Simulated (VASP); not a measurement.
Density-of-states run, with input and output: Cu

- system: Cu (1 atom in the cell)
- method: Kohn-Sham DFT of a periodic cell, r2SCAN with D3(BJ), VASP PAW PBE potentials, minimal, release 54, no spin polarisation (VASP 6.6.1)

The structure derives from a Materials Project entry.

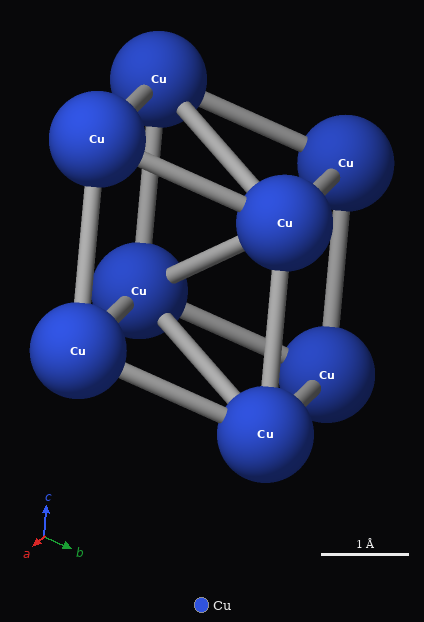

Fig. 1: The input geometry (ball-and-stick view of the cell of the calculation, seen slightly off an axis).

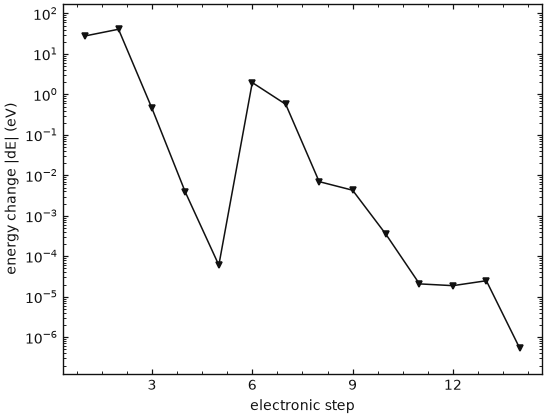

Fig. 2: Convergence of the self-consistent field: energy change |dE| against the electronic step. It takes 14 electronic steps. The density is held fixed in the first few steps, and dE rises again when its update begins.

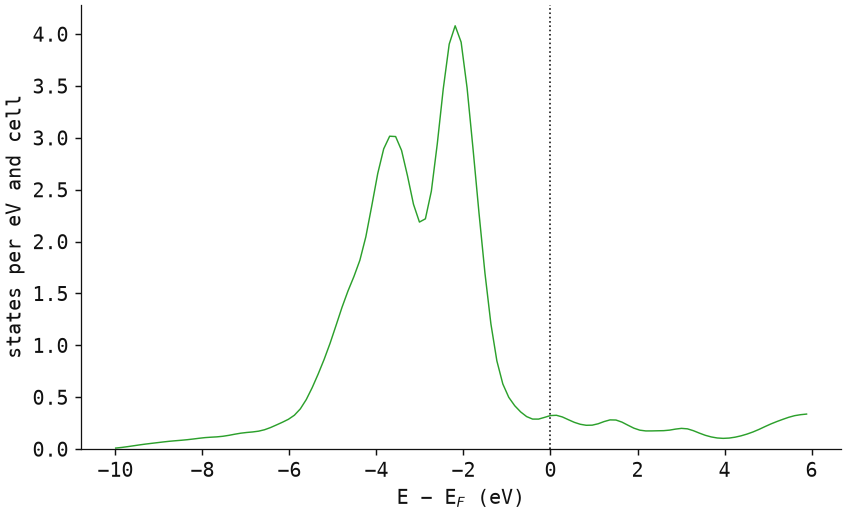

Fig. 3: Density of states from the levels on the mesh of the run, whose fine structure reflects that mesh, with energies from the Fermi level of the run. At the top of the window the curve may fall because the computed bands end.

The input that produced these results follows, with the program's output.

INCAR
```
ENCUT = 500.000000
SIGMA = 0.200000
VDW_S6 = 1.000000
VDW_S8 = 0.789813
VDW_A1 = 0.494840
VDW_A2 = 5.730837
EDIFF = 1.00e-06
ALGO = Normal
METAGGA = R2SCAN
PREC = Accurate
ISIF = 2
ISMEAR = -1
LMAXMIX = 4
LORBIT = 11
NELM = 80
IVDW = 12
LASPH = .TRUE.
LCHARG = .FALSE.
LWAVE = .FALSE.
LMIXTAU = .TRUE.
LREAL = .FALSE.
```

KPOINTS
```
KPOINTS created by Atomic Simulation Environment
0
Gamma
16 16 16
0 0 0
```

POSCAR
```
Cu
1.0
   -1.4427933200      1.4427933200      1.3760814500
    1.4427933200     -1.4427933200      1.3760814500
    1.4427933200      1.4427933200     -1.3760814500
Cu
1
Direct
    0.0000000000      0.0000000000      0.0000000000
```

Launch command:
```bash
python run.py
```

OSZICAR
```
N       E                     dE             d eps       ncg     rms          rms(c)
DAV:   1     0.278441674680E+02    0.27844E+02   -0.57359E+03  6478   0.203E+03
DAV:   2    -0.128952058986E+02   -0.40739E+02   -0.38873E+02  6348   0.202E+02
DAV:   3    -0.133484447207E+02   -0.45324E+00   -0.45246E+00  7300   0.311E+01
DAV:   4    -0.133522568345E+02   -0.38121E-02   -0.38117E-02  7429   0.258E+00
DAV:   5    -0.133523173286E+02   -0.60494E-04   -0.60492E-04  7140   0.269E-01    0.780E+00
DAV:   6    -0.113904250133E+02    0.19619E+01   -0.27252E+01  6675   0.127E+02    0.566E+00
DAV:   7    -0.108201137079E+02    0.57031E+00   -0.56948E+00  6708   0.549E+01    0.565E-01
DAV:   8    -0.108131214531E+02    0.69923E-02   -0.10886E-01  7273   0.768E+00    0.915E-01
DAV:   9    -0.108088291476E+02    0.42923E-02   -0.16166E-01  7779   0.927E+00    0.130E-01
DAV:  10    -0.108091753844E+02   -0.34624E-03   -0.10715E-03  6580   0.658E-01    0.117E-01
DAV:  11    -0.108091545958E+02    0.20789E-04   -0.60984E-04  8973   0.480E-01    0.413E-02
DAV:  12    -0.108091357968E+02    0.18799E-04   -0.31412E-04  6672   0.358E-01    0.144E-02
DAV:  13    -0.108091606821E+02   -0.24885E-04   -0.80822E-05  6676   0.149E-01    0.808E-03
DAV:  14    -0.108091601521E+02    0.53005E-06   -0.37554E-06  3737   0.393E-02
   1 F= -.11092110E+02 E0= -.11071199E+02  d E =-.418217E-01
```

Summary

| quantity | value |
| --- | --- |
| outcome | converged |
| space group (tolerance 0.01 Å) | I4/mmm (139) |
| electrons treated | 11 |
| free energy | −11.0921 eV |
| dispersion energy | −0.2829 eV |
| Fermi energy of the self-consistent step | 7.779 eV |
| gap on the k-point mesh | none (metallic) |
| pressure | −2.55 GPa |
| largest force (length of the vector) | under 0.001 eV/Å |
| hardware | 1 thread of Intel Xeon (Granite Rapids), 360 GiB of memory available, shared host |
| wall time | 66 s |
| peak memory | 0.15 GiB |

Settings chosen away from the usual ones: ISMEAR set to -1; SIGMA set to 0.2; k set to [16, 16, 16].
